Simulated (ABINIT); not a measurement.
# One-shot and iterated GW across 6 crystals

How far do iterated schemes move the gap beyond G0W0, and is the step the same for all crystals?

Gaps and energies not marked as measured are computed: ABINIT 10.8.3, plane waves, norm-conserving files.

In doubt: a PseudoDojo file used here is known to give poor structures and forces (in some of the runs), which bears on pressures, cells, forces and phonons.

### 1. Method

Loops that did not settle are left out of this table. Each loop was run until the gap settled to 0.01 to 0.02 eV. evGW0 updates the levels in G alone, evGW those in G and W, QSGW levels and orbitals. Where a scheme ran at other bands or cutoff, its change from its own G0W0 step is added to the G0W0 column.

One of the inputs, for KI (Cmcm):

```
acell 3*1.0 Angstrom
rprim 
  2.512660000000 -4.255227000000 0.000000000000
  2.512660000000 4.255227000000 0.000000000000
  0.000000000000 0.000000000000 8.676589000000
ntypat 2
znucl 19 53
natom 4
typat 1 1 2 2
xred 
  0.500000000000 0.500000000000 0.500000000000
  0.500000000000 0.500000000000 0.000000000000
  0.840230000000 0.159770000000 0.250000000000
  0.159770000000 0.840230000000 0.750000000000
pp_dirpath "pseudos"
pseudos "K.upf, I.upf"
ecut 32
ngkpt 3 3 1
nshiftk 1
shiftk 0 0 0
kptopt 1
chksymbreak 0
istwfk *1
occopt 1
irdwfk 1
optdriver 4
nband 138
gwcalctyp 0
ecutsigx 32
symsigma 1
nkptgw 1
kptgw 
  0.0000000000 0.0000000000 0.0000000000
bdgw 
  15 18
ecuteps 3.9
irdscr 1
ppmodel 1
indata_prefix "in"
outdata_prefix "out"
tmpdata_prefix "tmp"
```

### 2. The crystals

```
           crystal  space group  atoms  Å³/atom   start   mesh  bands  screening cutoff (eV)
         KI (Cmcm)         Cmcm      4     46.4     LDA  3×3×1    138                  106.1
     TaAlO4 (Cmmm)         Cmmm      6     10.6     LDA  2×2×4     62                  106.1
    SrGaSiH (P3m1)         P3m1      4     19.0     LDA  3×3×2     68                  106.1
VCu3S4 (Sulvanite)        P-43m      8     19.6     LDA  2×2×2    192                  130.6
      MgO (P6_3mc)       P6_3mc      4     11.8  PBEsol  3×3×2     73                  130.6
       NaH (Fm-3m)        Fm-3m      2     13.6     PBE  4×4×4     38                  130.6
```

### 3. Gaps on the mesh

In eV.

```
           crystal  start  G0W0  evGW0  evGW
         KI (Cmcm)   3.39  5.56   5.86  6.33
     TaAlO4 (Cmmm)   1.72  3.64   3.92  4.46
    SrGaSiH (P3m1)   0.67  1.29   1.37  1.43
VCu3S4 (Sulvanite)   0.98  2.23   2.46  2.80
      MgO (P6_3mc)   3.36  5.31   5.65  6.41
       NaH (Fm-3m)   3.83  5.98   6.39  7.22
```

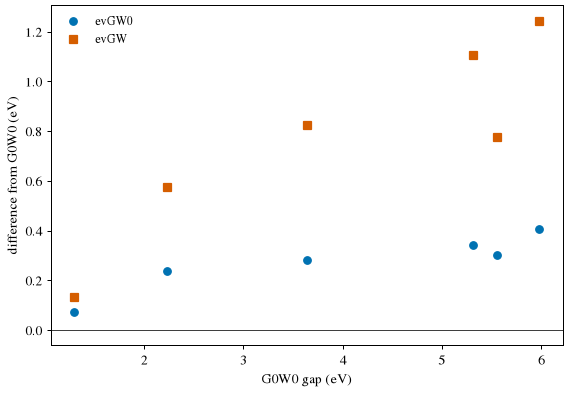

Each treatment against G0W0.

### 4. Differences

```
treatment  crystals  mean change from G0W0 (eV)  least   most  mean change (% of the gap)
    evGW0         6                       +0.27  +0.07  +0.41                          +7
     evGW         6                       +0.77  +0.13  +1.24                         +19
```

### 5. Summary of results

* crystals: 6
* nearest to G0W0: evGW0, +0.27 eV on average
* farthest from G0W0: evGW, +0.77 eV on average

Against G0W0 the mean changes are +0.27 eV (evGW0) and +0.77 eV (evGW). Updating W usually weakens the screening, since the gap it sees is wider. Relative to its gap, VCu3S4 (Sulvanite) responds most to evGW: +0.57 eV on 2.23 eV. For evGW0 the change grows with the gap (correlation 0.91). For evGW the change grows with the gap (correlation 0.90). Vertex terms are left out. For KI, SrGaSiH and TaAlO4: the many-body steps are scalar-relativistic: spin-orbit coupling is not in them. In the updated screening the q = 0 part is built from Kohn-Sham bands under a rigid shift, the other q from the quasiparticle levels. For VCu3S4: with d states at the gap, one-shot GW leans hard on its start. For VCu3S4: a d shell, filled or nearly so, lies near the gap. One-shot GW converges very slowly in bands there, not always from below, and on a semilocal start the gap tends to come out low; starts rich in exact exchange can overshoot instead.

Measured cost of this study's runs, whether or not they are used above (ABINIT), on shared hosts:

| run | level | formula | atoms | k-mesh | cutoff | bands | screening cutoff | frequencies | hardware | runs | wall time |
| --- | --- | --- | --- | --- | --- | --- | --- | --- | --- | --- | --- |
| SCF | PBE | NaH | 2 | 8×8×8 | 38 Ha | – | – | – | 4 MPI ranks of Arm Neoverse V1 | 1 | 5.8 s |
| bands | PBE | NaH | 2 | – | 38 Ha | – | – | – | 4 MPI ranks of Arm Neoverse V1 | 1 | 4.8 s |
| states at fixed density | PBE | NaH | 2 | 4×4×4 | 38 Ha | 42 | – | – | 4 MPI ranks of Arm Neoverse V1 | 1 | 4.4 s |
| screening | PBE | NaH | 2 | 4×4×4 | 38 Ha | 38 | 4.8 Ha | plasmon pole | 4 MPI ranks of Arm Neoverse V1 | 1 | 3.9 s |
| G0W0 self-energy | PBE | NaH | 2 | 4×4×4 | 38 Ha | 38 | 4.8 Ha | plasmon pole | 4 MPI ranks of Arm Neoverse V1 | 1 | 3.2 s |
| evGW0 self-energy, one cycle | PBE | NaH | 2 | 4×4×4 | 38 Ha | 38 | 4.8 Ha | plasmon pole | 4 MPI ranks of Arm Neoverse V1 | 3 | 11 s each |
| screening, one cycle | PBE | NaH | 2 | 4×4×4 | 38 Ha | 38 | 4.8 Ha | plasmon pole | 4 MPI ranks of Arm Neoverse V1 | 8 | 2 to 4 s each |
| evGW self-energy, one cycle | PBE | NaH | 2 | 4×4×4 | 38 Ha | 38 | 4.8 Ha | plasmon pole | 4 MPI ranks of Arm Neoverse V1 | 3 | 11 to 12 s each |
| SCF | PBEsol | MgO | 4 | 6×6×4 | 38 Ha | – | – | – | 4 MPI ranks of Arm Neoverse V1 | 1 | 17 s |
| bands | PBEsol | MgO | 4 | – | 38 Ha | – | – | – | 4 MPI ranks of Arm Neoverse V1 | 1 | 20 s |
| states at fixed density | PBEsol | MgO | 4 | 3×3×2 | 38 Ha | 79 | – | – | 4 MPI ranks of Arm Neoverse V1 | 1 | 13 s |
| screening | PBEsol | MgO | 4 | 3×3×2 | 38 Ha | 73 | 4.8 Ha | plasmon pole | 4 MPI ranks of Arm Neoverse V1 | 1 | 8.7 s |
| G0W0 self-energy | PBEsol | MgO | 4 | 3×3×2 | 38 Ha | 73 | 4.8 Ha | plasmon pole | 4 MPI ranks of Arm Neoverse V1 | 1 | 3.1 s |
| evGW0 self-energy, one cycle | PBEsol | MgO | 4 | 3×3×2 | 38 Ha | 73 | 4.8 Ha | plasmon pole | 4 MPI ranks of Arm Neoverse V1 | 3 | 34 s each |
| screening, one cycle | PBEsol | MgO | 4 | 3×3×2 | 38 Ha | 73 | 4.8 Ha | plasmon pole | 4 MPI ranks of Arm Neoverse V1 | 8 | 4.4 to 6.6 s each |
| evGW self-energy, one cycle | PBEsol | MgO | 4 | 3×3×2 | 38 Ha | 73 | 4.8 Ha | plasmon pole | 4 MPI ranks of Arm Neoverse V1 | 4 | 34 s each |
| SCF | LDA | VCu3S4; TaAlO4 | 6 to 8 | 4×4×4 to 4×4×6 | 36 Ha to 38 Ha | – | – | – | 8 MPI ranks of Arm Neoverse V1 | 2 | 26 s to 2.6 min each |
| bands | LDA | VCu3S4; TaAlO4 | 6 to 8 | – | 36 Ha to 38 Ha | – | – | – | 8 MPI ranks of Arm Neoverse V1 | 2 | 40 s to 1.7 min each |
| states at fixed density | LDA | VCu3S4; TaAlO4 | 6 to 8 | 2×2×2 to 2×2×4 | 36 Ha to 38 Ha | 68 to 210 | – | – | 8 MPI ranks of Arm Neoverse V1 | 2 | 19 s to 2.2 min each |
| screening | LDA | VCu3S4; TaAlO4 | 6 to 8 | 2×2×2 to 2×2×4 | 36 Ha to 38 Ha | 62 to 192 | 3.9 Ha to 4.8 Ha | plasmon pole | 8 MPI ranks of Arm Neoverse V1 | 2 | 14 to 78 s each |
| G0W0 self-energy | LDA | VCu3S4; TaAlO4 | 6 to 8 | 2×2×2 to 2×2×4 | 36 Ha to 38 Ha | 62 to 192 | 3.9 Ha to 4.8 Ha | plasmon pole | 8 MPI ranks of Arm Neoverse V1 | 2 | 3.8 to 35 s each |
| evGW0 self-energy, one cycle | LDA | VCu3S4; TaAlO4 | 6 to 8 | 2×2×2 to 2×2×4 | 36 Ha to 38 Ha | 62 to 192 | 3.9 Ha to 4.8 Ha | plasmon pole | 8 MPI ranks of Arm Neoverse V1 | 7 | 29 s to 4.7 min each |
| screening, one cycle | LDA | VCu3S4; TaAlO4 | 6 to 8 | 2×2×2 to 2×2×4 | 36 Ha to 38 Ha | 62 to 192 | 3.9 Ha to 4.8 Ha | plasmon pole | 8 MPI ranks of Arm Neoverse V1 | 12 | 8.3 to 58 s each |
| evGW self-energy, one cycle | LDA | VCu3S4; TaAlO4 | 6 to 8 | 2×2×2 to 2×2×4 | 36 Ha to 38 Ha | 62 to 192 | 3.9 Ha to 4.8 Ha | plasmon pole | 8 MPI ranks of Arm Neoverse V1 | 6 | 29 s to 4.7 min each |
| SCF | LDA | SrGaSiH | 4 | 6×6×4 | 45 Ha | – | – | – | 8 MPI ranks of Arm Neoverse V2 | 1 | 24 s |
| bands | LDA | SrGaSiH | 4 | – | 45 Ha | – | – | – | 8 MPI ranks of Arm Neoverse V2 | 1 | 40 s |
| states at fixed density | LDA | SrGaSiH | 4 | 3×3×2 | 45 Ha | 74 | – | – | 8 MPI ranks of Arm Neoverse V2 | 1 | 16 s |
| screening | LDA | SrGaSiH | 4 | 3×3×2 | 45 Ha | 68 | 3.9 Ha | plasmon pole | 8 MPI ranks of Arm Neoverse V2 | 1 | 8.9 s |
| G0W0 self-energy | LDA | SrGaSiH | 4 | 3×3×2 | 45 Ha | 68 | 3.9 Ha | plasmon pole | 8 MPI ranks of Arm Neoverse V2 | 1 | 5.4 s |
| evGW0 self-energy, one cycle | LDA | SrGaSiH | 4 | 3×3×2 | 45 Ha | 68 | 3.9 Ha | plasmon pole | 8 MPI ranks of Arm Neoverse V2 | 4 | 15 s each |
| screening, one cycle | LDA | SrGaSiH | 4 | 3×3×2 | 45 Ha | 68 | 3.9 Ha | plasmon pole | 8 MPI ranks of Arm Neoverse V2 | 4 | 6.1 to 6.2 s each |
| evGW self-energy, one cycle | LDA | SrGaSiH | 4 | 3×3×2 | 45 Ha | 68 | 3.9 Ha | plasmon pole | 8 MPI ranks of Arm Neoverse V2 | 2 | 15 s each |
| SCF | LDA | KI | 4 | 6×6×4 | 32 Ha | – | – | – | 8 MPI ranks of Arm Neoverse N1 | 1 | 78 s |
| states at fixed density | LDA | KI | 4 | 3×3×1 | 32 Ha | 150 | – | – | 8 MPI ranks of Arm Neoverse N1 | 1 | 1.7 min |
| screening | LDA | KI | 4 | 3×3×1 | 32 Ha | 138 | 3.9 Ha | plasmon pole | 8 MPI ranks of Arm Neoverse N1 | 1 | 30 s |
| G0W0 self-energy | LDA | KI | 4 | 3×3×1 | 32 Ha | 138 | 3.9 Ha | plasmon pole | 8 MPI ranks of Arm Neoverse N1 | 1 | 10 s |
| evGW0 self-energy, one cycle | LDA | KI | 4 | 3×3×1 | 32 Ha | 138 | 3.9 Ha | plasmon pole | 8 MPI ranks of Arm Neoverse N1 | 3 | 91 s each |
| screening, one cycle | LDA | KI | 4 | 3×3×1 | 32 Ha | 138 | 3.9 Ha | plasmon pole | 8 MPI ranks of Arm Neoverse N1 | 6 | 16 to 18 s each |
| evGW self-energy, one cycle | LDA | KI | 4 | 3×3×1 | 32 Ha | 138 | 3.9 Ha | plasmon pole | 8 MPI ranks of Arm Neoverse N1 | 3 | 91 to 93 s each |

Each time is that of one step. Some steps read the files of earlier runs, which need not all be listed here.

[Logs are printed without paths, hosts, clocks, repeated set-up lines and the standing remarks that a program may print on its own settings, such as how far it seeks lower states.]

[Left out beforehand: crystals with runaway screening, known faults of the files or negative or very small gaps, and measured values struck by readers.]

[Hosts, paths, dates, database ids (printed as entryN), source tags and the programs' standing remarks are cut or masked in the printed files.]
